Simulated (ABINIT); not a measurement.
# Electron bands of KF

KF in the cubic space group Pm3̄m, a = 3.259 Å. The bands below were computed with LDA in ABINIT (a plane-wave cutoff of 980 eV). Dots are the computed points. Zero is the top of the valence band.

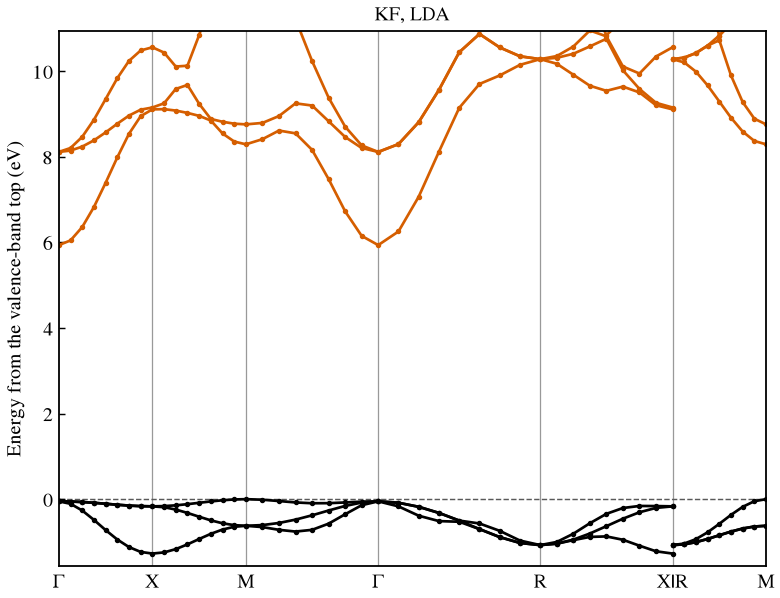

## Read from the plot

1. Where on the path does the valence band peak?
2. Where does the lowest empty state lie?
3. Is the gap on this path direct, and how large is it?

## Answers

1. At M.
2. At Γ.
3. Indirect, 5.94 eV; the smallest vertical gap is 5.99 eV.

LDA as a rule gives too small a gap, so the measured one is probably larger. KF normally takes another structure (Fm3̄m).

Measured cost of this study's runs, whether or not they are used above (ABINIT, LDA, KF, 2 atoms, cutoff 36 Ha), all on 1 thread of Arm Neoverse V2, shared host:

| run | k-mesh | wall time |
| --- | --- | --- |
| SCF | 6×6×6 | 12 s |
| bands | – | 18 s |

Each time is that of one step. Some steps read the files of earlier runs, which need not all be listed here.
